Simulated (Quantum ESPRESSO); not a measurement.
# MgSe: electron bands

MgSe, cubic, space group Fm3̄m (No. 225), a = 5.451 Å. The plot shows bands calculated in Quantum ESPRESSO with the PBEsol functional (a plane-wave cutoff of 544 eV and 10 × 10 × 10 k-points). Zero is the top of the valence band.

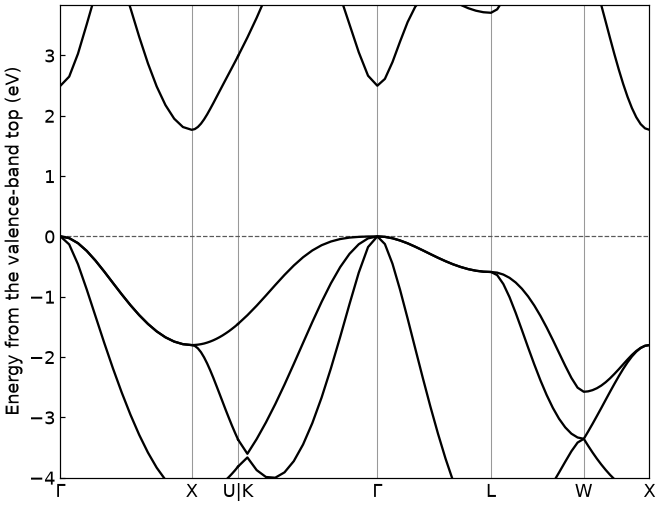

On the lines shown, the highest filled state is at Γ, the lowest empty one at X. The gap between them is 1.77 eV and indirect; the smallest vertical gap is 2.50 eV, at Γ. PBEsol as a rule gives too small a gap, so the measured one is probably larger. The run leaves out spin–orbit coupling, which splits some of these bands by up to a few tenths of an eV.

| point | highest filled (eV) | lowest empty (eV) | difference (eV) |
| --- | --- | --- | --- |
| Γ | 0.00 | 2.50 | 2.50 |
| X | −1.80 | 1.77 | 3.57 |
| U | −1.45 | 2.99 | 4.44 |
| K | −1.45 | 2.99 | 4.44 |
| L | −0.59 | 3.71 | 4.30 |
| W | −2.58 | 4.53 | 7.11 |

Some of these levels lie outside the frame of the plot.

Wall times in the study that this comes from, which may hold more runs than are used here (Quantum ESPRESSO's pw.x, PBEsol, MgSe, 2 atoms, cutoff 544.2 eV), all on 4 MPI ranks of Arm Neoverse V2, shared host:

| run | k-mesh | wall time |
| --- | --- | --- |
| SCF | 10×10×10 | 4.2 s |
| bands at fixed density | – | 9.3 s |

Each time is that of one step. Some steps read the files of earlier runs, which need not all be listed here.

[This study's Quantum ESPRESSO runs used version 7.5.]
